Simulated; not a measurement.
## TaHBr2: geometry relaxation (part 1 of 2)

TaHBr2 (4 atoms in the cell), computed with DFT PBE, scalar-relativistic, plane waves, PAW, spin-polarised.

The structure was made by a generator, so it may or may not be a known phase.

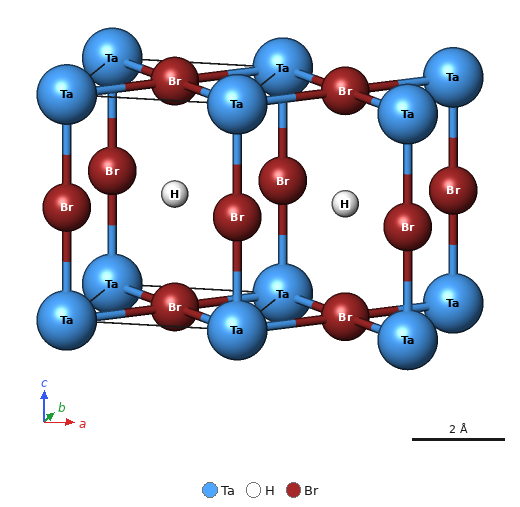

The structure as given in the input (ball-and-stick view of the cell of the calculation, repeated 2 × 1 × 1, seen slightly off an axis). An atom can appear more than once, as a periodic image.

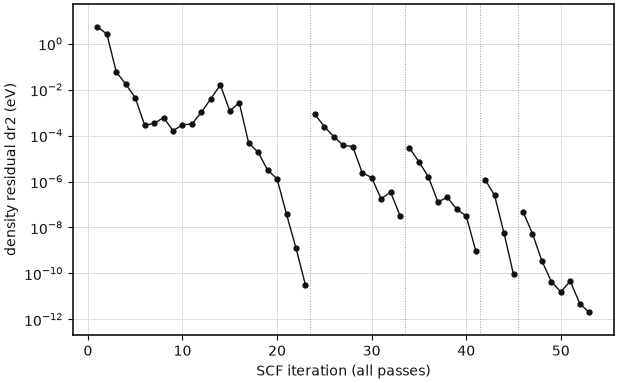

Convergence of the self-consistent field: density residual dr2 against the SCF iteration. The dotted lines part the SCF passes of the relaxation: geometry steps, rejected trials and re-solves on a re-selected basis. The 5 passes take 4 to 23 iterations each, 53 in all.

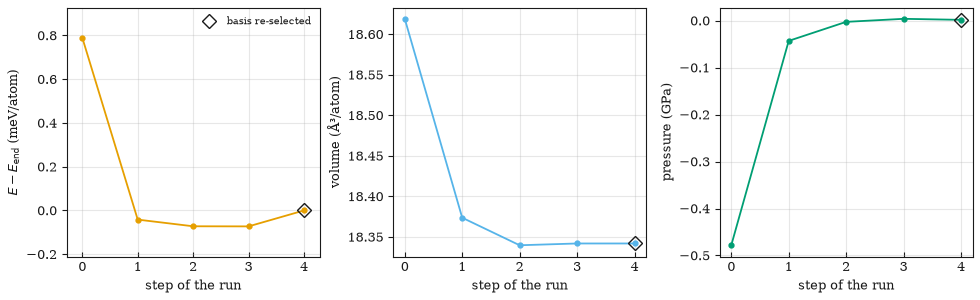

Progress of the relaxation, step by step (the first geometry is step 0 here and step 1 in the log).

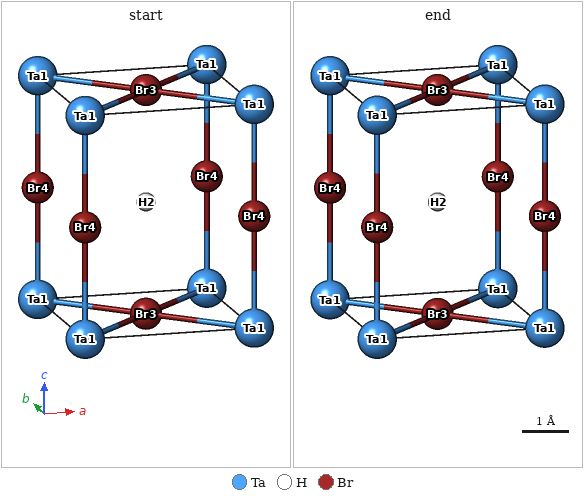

Before (left) and after (right) the relaxation, at one scale (ball-and-stick view of the cell of the calculation, seen slightly off an axis). Over 3 geometry steps the energy falls by 0.9 meV per atom. All forces vanish by symmetry, so only the cell relaxes. The pressure goes from −0.48 to 0.00 GPa. No atom moves by more than 0.005 Å relative to the cell. The drawn cell changes as follows: a = b 3.844 → 3.813 Å (−0.8 %), c 5.039 → 5.045 Å (+0.1 %); the volume changes by −1.5 %. Distances before and after: Ta1–Br3 2.718 → 2.696 Å. The space group stays P4/mmm (No. 123). A last SCF at the same geometry on a re-selected plane-wave basis shifts the energy by +0.1 meV per atom. (Atoms are counted from 1 in the order of the input.)

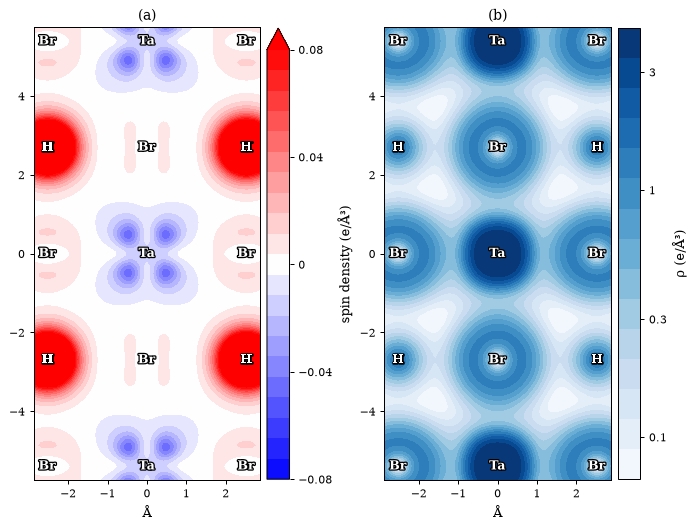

(a) magnetisation density (up minus down); (b) valence pseudo-density on the (110) plane of the conventional cell. Atoms in the plane: Ta, H and Br. Ta–Br (2.52 Å): ρ is about 0.45 e/Å³ halfway. Br–H (2.52 Å): the density is about 0.26 e/Å³ at the midpoint, with its minimum of 0.16 e/Å³ about 1.6 Å from Br. Ta–Br (2.70 Å): ρ at the midpoint is about 0.34 e/Å³. Away from the nuclei the density in this plane falls to 0.07 e/Å³ at its lowest. The cell of the calculation (4 atoms) carries 0.3 μB net. Core electrons are frozen (PAW), so the fields are smoothed inside the atomic spheres.

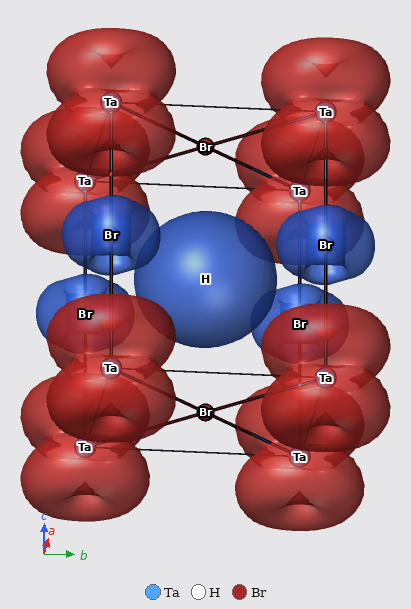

Isosurfaces of the spin density (up minus down) at +0.008 (blue) and −0.008 e/Å³ (red), seen at an oblique angle. Sticks mark near contacts. The outline is the cell set on symmetry axes. The cell of the calculation (4 atoms) carries 0.3 μB net.

The input that produced these results follows, with the program's output.

Input file:
```yaml
crystal:
  lattice:
    - [3.8444856817, 0.0, 0.0]
    - [0.0, 3.8444856817, 0.0]
    - [0.0, 0.0, 5.038949711]
  atoms:
    - { symbol: Ta, position: [0.0, 0.0, 0.0], spin: 0.77 }
    - { symbol: H, position: [0.5, 0.5, 0.5] }
    - { symbol: Br, position: [0.5, 0.5, 0.0] }
    - { symbol: Br, position: [0.0, 0.0, 0.5] }
basis:
  ecutwfc: 420
kpoints:
  mp_grid: { grid: [12, 12, 10] }
hamiltonian:
  xc: pbe
scf:
  occupations: { method: gaussian, width: 0.1 }
output:
  forces: true
  stress: true
  eigenvalues: true
  populations: true
  write_density: true
  write_potential: true
  elf: true
  volumetric_format: npy
magnetization:
  spin_polarized: true
relax:
  adjacent_minimum: "off"
  f_tol: 0.01
  max_steps: 80
  cell: { stress_tol: 0.05 }
```

Run as:
```bash
dft run input.yaml --threads 1 --pin off --max-ram 2560MiB --backend cpu --events-out ev --progress --plain --runs-dir out
```

Log:
```
Engine: dft, aarch64-unknown-linux-gnu
Pseudopotentials: kind: paw
Pseudopotential: Ta, paw, valence charge 13, recommended cutoff 420 eV (normal), Ta.paw
Pseudopotential: H, paw, valence charge 1, recommended cutoff 420 eV (normal), H.paw
Pseudopotential: Br, paw, valence charge 7, recommended cutoff 420 eV (normal), Br.paw
Functional definition: PBE
  parameter kappa = 0.804
  parameter beta = 0.06672455060314922
  exchange = pbe_x(kappa = kappa, mu = beta*pi^2/3)
  correlation = pbe_c(beta = beta)
Crystal: 4 atoms, lattice volume = 74.476 Å³
Basis set: ecut = 420 eV, 1473 PW (Γ), exchange–correlation on 54×54×72 points (8 copies of the dense FFT grid, shifted against one another)
Bands: 19, of which v1, the nominal top of the filled ones, is band 14 counted from 1 (13 counted from 0)
Symmetry: 16 space group operations
Space group: P4/mmm (ITA 123), of the structure as read, at distance tolerance 4.2e-5 Å
Magnetic group: BNS 123.339 (UNI 999), of the structure as read, at distance tolerance 4.2e-5 Å
k-points: 168 of 1440
Non-local potential: Ta, projectors of the file, l = 0: 3, l = 1: 2, l = 2: 2, l = 3: 1
Non-local potential: H, projectors of the file, l = 0: 2, l = 1: 1
Non-local potential: Br, projectors of the file, l = 0: 2, l = 1: 2, l = 2: 2
PAW form: soft (Blöchl's): semilocal exchange-correlation on the pseudo side does not see the compensation charge
PAW one-centre angular grid: Ta, 590 points (default); XC on 64 Gauss nodes
PAW one-centre angular grid: H, 110 points (default); XC on 64 Gauss nodes
PAW one-centre angular grid: Br, 110 points (default); XC on 64 Gauss nodes
Starting moments: Σ|m| = 0.77 μB on 1 of 4 sites
Initial wavefunctions: pseudopotential atomic-orbital guess
Functional: x = pbe(κ = 0.804, μ = 0.2195149727645171), c = pbe(β = 0.06672455060314922)
SCF iter   1: F=—  HF=-15512.036315 eV  |F-HF|=—  |Δ(HF+E_count)|=         —  Δρ=3.11e-2 (↑3.11e-2 ↓3.08e-2)  dr2=5.46e0  dr2_m=2.99e-3  M=0.665 μB ∫|m|=0.711 μB  β_m=0.30  ethr=3.10e-3  ⟨swp⟩=5.9  Hψ=33347  notcnv=0
Mixer restart at iter 1: flushing history
preconditioner: auto → Kerker (q_TF=auto, 2.318 Å⁻¹)  [metal: Δε(μ)=0.003 eV  Ē_g=8.248 eV  σ=0.100 eV  W_gap=0.01  n_scr=18 (ndim 8)  ℏωp=19.2 eV  f_vac=0.000  D(μ)=4.23/eV (n_scr^D=36)]
spin=Collinear: Kerker preconditioning applied to the charge; magnetization (m = ρ↑ − ρ↓) channel mixes plain (no charge-response kernel on spin).
SCF iter   2: F=—  HF=-15511.844883 eV  |F-HF|=—  |Δ(HF+E_count)|=   1.91e-1  Δρ=2.09e-2 (↑2.09e-2 ↓2.06e-2)  dr2=2.65e0  dr2_m=1.86e-3  M=0.690 μB ∫|m|=0.726 μB  β_m=0.61  ethr=3.10e-3  ⟨swp⟩=2.8  Hψ=12314  notcnv=0  defer=135
SCF iter   3: F=—  HF=-15511.267274 eV  |F-HF|=—  |Δ(HF+E_count)|=   5.78e-1  Δρ=5.06e-3 (↑5.06e-3 ↓3.34e-3)  dr2=5.90e-2  dr2_m=1.06e-3  M=0.732 μB ∫|m|=0.752 μB  β_m=0.62  ethr=3.10e-3  ⟨swp⟩=3.2  Hψ=14009  notcnv=0  defer=135
SCF iter   4: F=—  HF=-15511.340584 eV  |F-HF|=—  |Δ(HF+E_count)|=         —  Δρ=3.54e-3 (↑3.54e-3 ↓1.69e-3)  dr2=1.73e-2  dr2_m=2.06e-3  M=0.685 μB ∫|m|=0.702 μB  β_m=0.62  ethr=2.11e-4  ⟨swp⟩=1.8  Hψ=9997  notcnv=0  defer=118
Mixer restart at iter 4: flushing history
SCF iter   5: F=—  HF=-15511.363759 eV  |F-HF|=—  |Δ(HF+E_count)|=   2.32e-2  Δρ=2.39e-3 (↑2.39e-3 ↓1.37e-3)  dr2=4.44e-3  dr2_m=1.78e-3  M=0.683 μB ∫|m|=0.695 μB  β_m=0.81  ethr=6.19e-5  ⟨swp⟩=2.0  Hψ=8326  notcnv=0  defer=116
SCF iter   6: F=—  HF=-15511.373489 eV  |F-HF|=—  |Δ(HF+E_count)|=   9.73e-3  Δρ=1.84e-3 (↑1.60e-3 ↓1.84e-3)  dr2=2.85e-4  dr2_m=1.99e-3  M=0.680 μB ∫|m|=0.686 μB  β_m=0.90  ethr=1.59e-5  ⟨swp⟩=2.3  Hψ=10094  notcnv=0  defer=120
SCF iter   7: F=—  HF=-15511.378814 eV  |F-HF|=—  |Δ(HF+E_count)|=   5.32e-3  Δρ=1.96e-3 (↑1.73e-3 ↓1.96e-3)  dr2=3.37e-4  dr2_m=2.31e-3  M=0.677 μB ∫|m|=0.682 μB  β_m=0.46  ethr=1.02e-6  ⟨swp⟩=2.6  Hψ=11416  notcnv=0  defer=121
SCF iter   8: F=-15511.390837 eV  HF=-15511.388809 eV  |F-HF|=2.03e-3  |Δ(HF+E_count)|=   1.00e-2  Δρ=2.09e-3 (↑1.87e-3 ↓2.09e-3)  dr2=6.07e-4  dr2_m=2.63e-3  M=0.653 μB ∫|m|=0.656 μB  β_m=0.90  ethr=1.02e-6  ⟨swp⟩=2.9  Hψ=12392  notcnv=0  defer=122
SCF iter   9: F=-15511.389824 eV  HF=-15511.387442 eV  |F-HF|=2.38e-3  |Δ(HF+E_count)|=   1.37e-3  Δρ=2.05e-3 (↑2.05e-3 ↓1.77e-3)  dr2=1.63e-4  dr2_m=2.47e-3  M=0.622 μB ∫|m|=0.624 μB  β_m=0.19  ethr=1.02e-6  ⟨swp⟩=2.3  Hψ=10880  notcnv=0  defer=118
SCF iter  10: F=-15511.395591 eV  HF=-15511.393452 eV  |F-HF|=2.14e-3  |Δ(HF+E_count)|=   6.01e-3  Δρ=1.97e-3 (↑1.75e-3 ↓1.97e-3)  dr2=2.94e-4  dr2_m=2.35e-3  M=0.600 μB ∫|m|=0.602 μB  β_m=0.40  ethr=5.82e-7  ⟨swp⟩=2.8  Hψ=11721  notcnv=0  defer=117
SCF iter  11: F=-15511.401288 eV  HF=-15511.399150 eV  |F-HF|=2.14e-3  |Δ(HF+E_count)|=   5.70e-3  Δρ=1.66e-3 (↑1.66e-3 ↓1.60e-3)  dr2=3.20e-4  dr2_m=1.75e-3  M=0.509 μB ∫|m|=0.511 μB  β_m=0.04  ethr=5.82e-7  ⟨swp⟩=3.2  Hψ=14029  notcnv=0  defer=115
SCF iter  12: F=-15511.409102 eV  HF=-15511.407855 eV  |F-HF|=1.25e-3  |Δ(HF+E_count)|=   8.70e-3  Δρ=1.20e-3 (↑6.46e-4 ↓1.20e-3)  dr2=1.04e-3  dr2_m=4.75e-4  M=0.390 μB ∫|m|=0.605 μB  β_m=0.09  ethr=5.82e-7  ⟨swp⟩=3.4  Hψ=15991  notcnv=0  defer=123
SCF iter  13: F=-15511.408735 eV  HF=-15511.409209 eV  |F-HF|=4.75e-4  |Δ(HF+E_count)|=   1.35e-3  Δρ=8.88e-4 (↑8.88e-4 ↓7.07e-4)  dr2=4.00e-3  dr2_m=6.85e-5  M=0.292 μB ∫|m|=0.854 μB  β_m=0.11  ethr=5.82e-7  ⟨swp⟩=3.5  Hψ=16216  notcnv=0  defer=120  recentre
SCF iter  14: F=-15511.397562 eV  HF=-15511.408851 eV  |F-HF|=1.13e-2  |Δ(HF+E_count)|=   3.59e-4  Δρ=2.14e-3 (↑2.14e-3 ↓9.55e-4)  dr2=1.61e-2  dr2_m=5.85e-4  M=0.251 μB ∫|m|=1.011 μB  β_m=0.49  ethr=5.82e-7  ⟨swp⟩=3.1  Hψ=14060  notcnv=0  defer=116  recentre
SCF iter  15: F=-15511.410398 eV  HF=-15511.410054 eV  |F-HF|=3.43e-4  |Δ(HF+E_count)|=   1.20e-3  Δρ=7.68e-4 (↑3.51e-4 ↓7.68e-4)  dr2=1.19e-3  dr2_m=1.21e-4  M=0.335 μB ∫|m|=0.719 μB  β_m=0.74  ethr=5.82e-7  ⟨swp⟩=4.0  Hψ=15294  notcnv=0  defer=112
SCF iter  16: F=-15511.409316 eV  HF=-15511.411394 eV  |F-HF|=2.08e-3  |Δ(HF+E_count)|=   1.34e-3  Δρ=7.76e-4 (↑7.76e-4 ↓5.41e-4)  dr2=2.67e-3  dr2_m=6.68e-5  M=0.180 μB ∫|m|=0.974 μB  β_m=0.74  ethr=5.82e-7  ⟨swp⟩=3.3  Hψ=16075  notcnv=0  defer=110  recentre
SCF iter  17: F=-15511.411391 eV  HF=-15511.411412 eV  |F-HF|=2.12e-5  |Δ(HF+E_count)|=   1.82e-5  Δρ=1.88e-4 (↑1.23e-4 ↓1.88e-4)  dr2=4.75e-5  dr2_m=1.20e-5  M=0.170 μB ∫|m|=0.929 μB  β_m=0.87  ethr=5.82e-7  ⟨swp⟩=2.3  Hψ=10177  notcnv=0  defer=108
SCF iter  18: F=-15511.411423 eV  HF=-15511.411425 eV  |F-HF|=2.14e-6  |Δ(HF+E_count)|=   1.29e-5  Δρ=8.33e-5 (↑8.33e-5 ↓8.08e-5)  dr2=1.88e-5  dr2_m=2.87e-6  M=0.193 μB ∫|m|=0.895 μB  β_m=0.94  ethr=1.69e-7  ⟨swp⟩=2.0  Hψ=11333  notcnv=0  defer=108
SCF iter  19: F=-15511.411432 eV  HF=-15511.411433 eV  |F-HF|=6.56e-7  |Δ(HF+E_count)|=   7.70e-6  Δρ=4.95e-5 (↑3.92e-5 ↓4.95e-5)  dr2=3.15e-6  dr2_m=1.14e-6  M=0.192 μB ∫|m|=0.897 μB  β_m=0.97  ethr=6.71e-8  ⟨swp⟩=2.1  Hψ=9063  notcnv=0  defer=108
SCF iter  20: F=-15511.411434 eV  HF=-15511.411435 eV  |F-HF|=8.23e-7  |Δ(HF+E_count)|=   2.53e-6  Δρ=1.39e-5 (↑1.39e-5 ↓1.17e-5)  dr2=1.31e-6  dr2_m=1.37e-8  M=0.197 μB ∫|m|=0.895 μB  β_m=0.98  ethr=1.12e-8  ⟨swp⟩=2.1  Hψ=10892  notcnv=0  defer=108
SCF iter  21: F=-15511.411435 eV  HF=-15511.411435 eV  |F-HF|=8.08e-9  |Δ(HF+E_count)|=  1.69e-10  Δρ=4.27e-6 (↑4.27e-6 ↓4.00e-6)  dr2=3.75e-8  dr2_m=8.95e-9  M=0.197 μB ∫|m|=0.894 μB  β_m=0.99  ethr=4.67e-9  ⟨swp⟩=1.8  Hψ=7052  notcnv=0  defer=108
SCF iter  22: F=-15511.411435 eV  HF=-15511.411435 eV  |F-HF|=7.31e-10  |Δ(HF+E_count)|=   2.82e-8  Δρ=1.24e-6 (↑1.01e-6 ↓1.24e-6)  dr2=1.26e-9  dr2_m=5.82e-10  M=0.199 μB ∫|m|=0.893 μB  β_m=1.00  ethr=1.34e-10  ⟨swp⟩=2.7  Hψ=11708  notcnv=0  defer=108
SCF iter  23: F=-15511.411435 eV  HF=-15511.411435 eV  |F-HF|=5.64e-11  |Δ(HF+E_count)|=   1.91e-9  Δρ=2.23e-7 (↑2.01e-7 ↓2.23e-7)  dr2=3.15e-11  dr2_m=2.23e-11  M=0.199 μB ∫|m|=0.892 μB  ethr=4.49e-12  ⟨swp⟩=8.1  Hψ=40707  notcnv=0
at 2 of the mixer's solves, the last at iteration 9, it left a direction of its history that read negative out of its fit and stepped the other way along it
SCF 1 converged in 23 iterations: F = -15511.411435 eV  dr2 = 3.15e-11
  greatest PAW one-centre occupation: 0.999 electrons in one spin orbital (limit 2), on the Ta atom at site 0 (counted from 0), in its partial waves of l = 0
relax step   1: F+E_penalty+E_count = -15511.41143511 eV  Δ(F+E_penalty+E_count) = +0.000e0 eV  max|allowed force component| = 9.787e-30 eV/Å  Δτ_max = 0.0000 Å  P = -0.478 GPa  Ω = 74.476 Å³  (23 SCF iters, accepted)
Crystal: 4 atoms, lattice volume = 73.495 Å³
Basis set: ecut = 420 eV, 1457 PW (Γ), exchange–correlation on 54×54×72 points (8 copies of the dense FFT grid, shifted against one another)
Initial density: handed on by an earlier stage of this run
Starting moments: Σ|m| = 0.77 μB on 1 of 4 sites; this step starts from the density that it was given
Initial wavefunctions: those handed on with the density
iter 1 solved again at ethr=2.86e-6 eV; its pass at ethr=3.10e-3 eV (dr2=8.00e-4 eV) is discarded
```

Time and hardware: the PBE cell relaxation behind this (4 atoms in its input) needed 3.9 min of wall time on one thread of Arm Neoverse V1, with a peak memory of 0.63 GiB. The host was shared with other jobs. The program was a development build.
